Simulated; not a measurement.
**Br2H2O2Ti: one molecule under many settings**

How do the results and run time of Br2H2O2Ti respond when the settings are drawn wide?

Computed with an electronic-structure code, Gaussian basis. Level: the settings change from run to run.

### 1 The relaxed structure

The structure was relaxed beforehand with PBE0-D4 in a triple-zeta def2 set.

SMILES `[OH][Ti]([OH])([Br])[Br]`, 7 atoms, charge 0, spin multiplicity 1.

Atoms are counted from 1 here; the program's logs count them from 0.

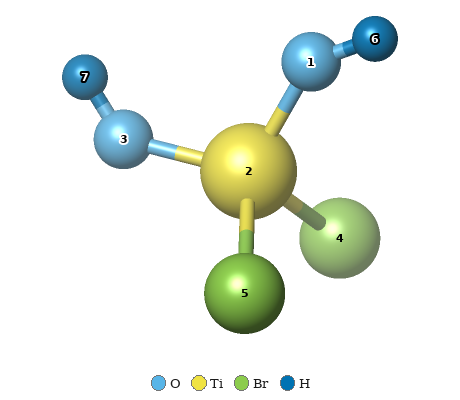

The structure; colours as in the key; atoms are numbered from 1 in the order of the file.

### 2 r2SCAN50/def2-TZVPD

This run has multiplicity 3, a grid of angular degree 47.

File in.yaml:

```yaml
crystal:
  periodic: [false, false, false]
  atoms:
    - {symbol: O, position_ang: [-0.985761, 0.016388, 1.094845]}
    - {symbol: Ti, position_ang: [0.048441, 0.120553, -0.320902]}
    - {symbol: O, position_ang: [1.511197, -0.830431, -0.050807]}
    - {symbol: Br, position_ang: [-1.126141, -0.706449, -2.187823]}
    - {symbol: Br, position_ang: [0.603257, 2.378534, -0.698654]}
    - {symbol: H, position_ang: [-1.825457, 0.319766, 1.442006]}
    - {symbol: H, position_ang: [1.835665, -1.366362, 0.675735]}
basis:
  gaussian: {orbitals: def2-TZVPD, final_grid: {core_spheres: 20, valence_spheres: 16, degree: 47}}
magnetization: {spin_polarized: true, initial_magnetization: 2}
hamiltonian: {xc: {name: r2SCAN50}}
output: {forces: true}
```

Run with:

```console
dft run in.yaml --threads 4 --pin off --events-out ev --progress --plain --max-ram 11315MiB
```

Standard output (excerpt; [...] marks lines left out):

```text
Functional definition: r2SCAN50
  name "r2SCAN50"
  cite "Bursch, Neugebauer, Ehlert & Grimme, J. Chem. Phys. 156, 134105 (2022) doi:10.1063/5.0086040"
  cite "Furness, Kaplan, Ning, Perdew & Sun, J. Phys. Chem. Lett. 11, 8208 (2020) doi:10.1021/acs.jpclett.0c02405"
  cite "Furness, Kaplan, Ning, Perdew & Sun, J. Phys. Chem. Lett. 11, 9248 (2020) doi:10.1021/acs.jpclett.0c03077"
  parent r2scan
[...]
2085 factors; their error is unknown
[...]
mean field -167333.19583011 eV, -6149.3815242425 hartree, gradient 8.9e-7 eV, S^2 2.015548; 6 other end points of the search recorded, 0 dependent functions left out
[...]
reference -167333.19584920 eV, -6149.3815249441 hartree; 56, 54 occupied and 204, 206 virtual orbitals, 2085 factors
Total energy: -167333.19584920 eV, -6149.3815249441 hartree
Atom 0 at    -0.985761     0.016388     1.094845 Å, force    -1.810698     0.420803     1.232424 eV/Å
Atom 1 at     0.048441     0.120553    -0.320902 Å, force     0.692992    -1.254912     1.798172 eV/Å
Atom 2 at     1.511197    -0.830431    -0.050807 Å, force     1.500260    -1.010857     0.342854 eV/Å
Atom 3 at    -1.126141    -0.706449    -2.187823 Å, force    -0.915598    -0.191831    -1.793327 eV/Å
Atom 4 at     0.603257     2.378534    -0.698654 Å, force     0.222444     1.837445    -0.812748 eV/Å
Atom 5 at    -1.825457     0.319766     1.442006 Å, force     0.556253    -0.221304    -0.188983 eV/Å
Atom 6 at     1.835665    -1.366362     0.675735 Å, force    -0.245653     0.420656    -0.578392 eV/Å
Dipole moment:    -0.208518     0.034768     0.166863 e Å
```

Run time: 3.5 min. Hardware: 4 threads of Arm Neoverse V1, shared host; peak memory 2.6 GiB.

Largest force 2.300 eV/Å, dipole 1.29 D, ⟨S²⟩ 2.016.

### 3 B2GP-PLYP/def2-TZVPP

Options: multiplicity 3, relativity set to scalar, high accuracy.

Edit in.yaml of step 2 so:

```diff
@@ -11,5 +11,5 @@
 basis:
-  gaussian: {orbitals: def2-TZVPD, final_grid: {core_spheres: 20, valence_spheres: 16, degree: 47}}
+  gaussian: {orbitals: def2-TZVPP}
 magnetization: {spin_polarized: true, initial_magnetization: 2}
-hamiltonian: {xc: {name: r2SCAN50}}
-output: {forces: true}
+hamiltonian: {xc: {name: B2GP-PLYP}, pseudopotentials: {relativity: scalar}}
+accuracy: high
```

Launched as before.

Standard output (excerpt; [...] marks lines left out):

```text
Functional definition: B2GP-PLYP
  name "B2GP-PLYP"
  cite "Karton, Tarnopolsky, Lamère, Schatz & Martin, J. Phys. Chem. A 112, 12868 (2008) doi:10.1021/jp801805p"
  cite "Becke, Phys. Rev. A 38, 3098 (1988) doi:10.1103/PhysRevA.38.3098"
  cite "Lee, Yang & Parr, Phys. Rev. B 37, 785 (1988) doi:10.1103/PhysRevB.37.785"
[...]
4054 factors; integrals over basis functions are off by at most 4.3e-8 eV
[...]
mean field -168735.61344009 eV, -6200.9194208167 hartree, gradient 8.0e-8 eV, S^2 2.018823; 7 other end points of the search recorded, 0 dependent functions left out
25 core orbitals not correlated: weight in the atoms' cores, before any rotation towards them, 1.000 or more for the frozen orbitals, at most 0.000 for the correlated occupied ones
reference -168735.61346009 eV, -6200.9194215516 hartree; 31, 29 occupied and 194, 196 virtual orbitals, 4054 factors
second order -44.52172051 eV of doubles, -0.00000000 eV of singles
Total energy: -168751.64127947 eV, -6201.5084330498 hartree
Relativity: scalar
```

Run time: 3.7 min. Hardware: 4 threads of Arm Neoverse V1, shared host; peak memory 2.6 GiB.

⟨S²⟩ 2.019.

### 4 PBE-QIDH/cc-pVTZ

Set apart from the defaults: charge -1, multiplicity 2.

Edit in.yaml of step 3 so:

```diff
@@ -11,5 +11,6 @@
 basis:
-  gaussian: {orbitals: def2-TZVPP}
-magnetization: {spin_polarized: true, initial_magnetization: 2}
-hamiltonian: {xc: {name: B2GP-PLYP}, pseudopotentials: {relativity: scalar}}
-accuracy: high
+  gaussian: {orbitals: cc-pVTZ}
+total_charge: -1
+magnetization: {spin_polarized: true, initial_magnetization: 1}
+hamiltonian: {xc: {name: PBE-QIDH}}
+output: {forces: true}
```

Launched as before.

Standard output (excerpt; [...] marks lines left out):

```text
Functional definition: PBE-QIDH
  name "PBE-QIDH"
  cite "Brémond, Sancho-García, Pérez-Jiménez & Adamo, J. Chem. Phys. 141, 031101 (2014) doi:10.1063/1.4890314"
  cite "Perdew, Burke & Ernzerhof, Phys. Rev. Lett. 77, 3865 (1996) doi:10.1103/PhysRevLett.77.3865"
[...]
1629 factors; integrals over basis functions are off by at most 9.1e-4 eV
[...]
mean field -167286.56427769 eV, -6147.6678462991 hartree, gradient 9.4e-6 eV, S^2 0.753598; 8 other end points of the search recorded, 0 dependent functions left out
25 core orbitals not correlated: weight in the atoms' cores, before any rotation towards them, 1.000 or more for the frozen orbitals, at most 0.000 for the correlated occupied ones
reference -167286.56429809 eV, -6147.6678470489 hartree; 31, 30 occupied and 186, 187 virtual orbitals, 1629 factors
second order -41.05495586 eV of doubles, -0.00000000 eV of singles
[...]
Total energy: -167300.24928338 eV, -6148.1707609822 hartree
Atom 0 at    -0.985761     0.016388     1.094845 Å, force    -1.940839     0.046731     2.159246 eV/Å
Atom 1 at     0.048441     0.120553    -0.320902 Å, force     0.092384    -0.006153    -0.095547 eV/Å
Atom 2 at     1.511197    -0.830431    -0.050807 Å, force     2.324772    -1.513703     0.431282 eV/Å
Atom 3 at    -1.126141    -0.706449    -2.187823 Å, force    -0.950787    -0.628222    -1.520434 eV/Å
Atom 4 at     0.603257     2.378534    -0.698654 Å, force     0.422650     1.821306    -0.337305 eV/Å
Atom 5 at    -1.825457     0.319766     1.442006 Å, force     0.321297    -0.057441    -0.255607 eV/Å
Atom 6 at     1.835665    -1.366362     0.675735 Å, force    -0.269477     0.337482    -0.381634 eV/Å
Dipole moment:    -0.127401    -0.129033     0.413862 e Å
```

Wall time 2.2 min (4 threads of Arm Neoverse V1, shared host); peak memory 1.5 GiB.

Largest force 2.904 eV/Å, ⟨S²⟩ 0.754.

### 5 BHLYP/cc-pVDZ

Set apart from the defaults: atoms shaken by 0.03 Å, D3(BJ) with three-body dispersion.

File in.yaml:

```yaml
crystal:
  periodic: [false, false, false]
  atoms:
    - {symbol: O, position_ang: [-0.978844, 0.040752, 1.121909]}
    - {symbol: Ti, position_ang: [0.046068, 0.129521, -0.329476]}
    - {symbol: O, position_ang: [1.483018, -0.795431, -0.075543]}
    - {symbol: Br, position_ang: [-1.199649, -0.686681, -2.204571]}
    - {symbol: Br, position_ang: [0.609351, 2.346867, -0.714384]}
    - {symbol: H, position_ang: [-1.863873, 0.332586, 1.429039]}
    - {symbol: H, position_ang: [1.835065, -1.327794, 0.700977]}
basis:
  gaussian: {orbitals: cc-pVDZ}
hamiltonian: {xc: {name: BHLYP}, dispersion: d3bjatm}
output: {forces: true}
```

Same command.

Standard output (excerpt; [...] marks lines left out):

```text
Functional definition: BHLYP
  name "BHLYP"
  cite "Becke, J. Chem. Phys. 98, 1372 (1993) doi:10.1063/1.464304"
  cite "Becke, Phys. Rev. A 38, 3098 (1988) doi:10.1103/PhysRevA.38.3098"
  cite "Lee, Yang & Parr, Phys. Rev. B 37, 785 (1988) doi:10.1103/PhysRevB.37.785"
[...]
1438 factors; integrals over basis functions are off by at most 1.1e-3 eV
[...]
mean field -167336.57985404 eV, -6149.5058848285 hartree, gradient 7.9e-5 eV, S^2 0.000000; 0 other end points of the search recorded, 0 dependent functions left out
[...]
reference -167336.58007242 eV, -6149.5058928536 hartree; 55, 55 occupied and 80, 80 virtual orbitals, 1438 factors
Total energy: -167336.95266945 eV, -6149.5195855418 hartree
Atom 0 at    -0.978844     0.040752     1.121909 Å, force    -0.562443     0.362010    -0.348530 eV/Å
Atom 1 at     0.046068     0.129521    -0.329476 Å, force    -1.461993    -0.245332     0.480457 eV/Å
Atom 2 at     1.483018    -0.795431    -0.075543 Å, force     1.252077    -1.537228     1.832395 eV/Å
Atom 3 at    -1.199649    -0.686681    -2.204571 Å, force     0.236700     0.116714     0.320885 eV/Å
Atom 4 at     0.609351     2.346867    -0.714384 Å, force     0.124660     0.486656    -0.093020 eV/Å
Atom 5 at    -1.863873     0.332586     1.429039 Å, force     1.184891    -0.360303    -0.454093 eV/Å
Atom 6 at     1.835065    -1.327794     0.700977 Å, force    -0.773893     1.177483    -1.738095 eV/Å
Dipole moment:    -0.019685    -0.223997     0.664746 e Å
```

Wall time 6 s (4 threads of Arm Neoverse V1, shared host); peak memory 0.43 GiB.

Largest force 2.700 eV/Å, dipole 3.37 D.

### 6 PBE-QIDH/aug-cc-pVDZ

Set apart from the defaults: atoms shaken by 0.08 Å, finite nuclei, high accuracy.

File in.yaml:

```yaml
crystal:
  periodic: [false, false, false]
  atoms:
    - {symbol: O, position_ang: [-1.083466, 0.137610, 1.043522]}
    - {symbol: Ti, position_ang: [0.122215, 0.158372, -0.368935]}
    - {symbol: O, position_ang: [1.439118, -0.882492, 0.012121]}
    - {symbol: Br, position_ang: [-1.173996, -0.599193, -2.251183]}
    - {symbol: Br, position_ang: [0.569042, 2.367441, -0.760344]}
    - {symbol: H, position_ang: [-1.598112, 0.196498, 1.424872]}
    - {symbol: H, position_ang: [1.893914, -1.175149, 0.648044]}
basis:
  gaussian: {orbitals: aug-cc-pVDZ, nuclear_model: gaussian}
hamiltonian: {xc: {name: PBE-QIDH}}
accuracy: high
output: {forces: true}
```

The command is unchanged.

Standard output (excerpt; [...] marks lines left out):

```text
Functional definition: PBE-QIDH
  name "PBE-QIDH"
  cite "Brémond, Sancho-García, Pérez-Jiménez & Adamo, J. Chem. Phys. 141, 031101 (2014) doi:10.1063/1.4890314"
  cite "Perdew, Burke & Ernzerhof, Phys. Rev. Lett. 77, 3865 (1996) doi:10.1103/PhysRevLett.77.3865"
[...]
3801 factors; integrals over basis functions are off by at most 4.3e-9 eV
[...]
mean field -167271.72824059 eV, -6147.1226319921 hartree, gradient 9.2e-8 eV, S^2 0.000000; 0 other end points of the search recorded, 0 dependent functions left out
25 core orbitals not correlated: weight in the atoms' cores, before any rotation towards them, 1.000 or more for the frozen orbitals, at most 0.000 for the correlated occupied ones
reference -167271.72824463 eV, -6147.1226321404 hartree; 30, 30 occupied and 140, 140 virtual orbitals, 3801 factors
second order -33.28423234 eV of doubles, -0.00000000 eV of singles
[...]
Total energy: -167282.82298874 eV, -6147.5303564662 hartree
Atom 0 at    -1.083466     0.137610     1.043522 Å, force    49.443516    -5.503549   -37.097504 eV/Å
Atom 1 at     0.122215     0.158372    -0.368935 Å, force    -4.116878    -0.161798     1.316878 eV/Å
Atom 2 at     1.439118    -0.882492     0.012121 Å, force    -4.637257     3.206939    -7.759816 eV/Å
Atom 3 at    -1.173996    -0.599193    -2.251183 Å, force     0.611957     0.156790     0.569603 eV/Å
Atom 4 at     0.569042     2.367441    -0.760344 Å, force     0.426704     0.615892    -0.112286 eV/Å
Atom 5 at    -1.598112     0.196498     1.424872 Å, force   -47.527314     5.493535    35.124835 eV/Å
Atom 6 at     1.893914    -1.175149     0.648044 Å, force     5.799272    -3.807808     7.958290 eV/Å
Dipole moment:     0.282318    -0.150532     0.514127 e Å
```

Wall time 90 s (4 threads of Arm Neoverse V1, shared host); peak memory 1.7 GiB.

Largest force 62.058 eV/Å, dipole 2.91 D.

[end of part 1 of 2]
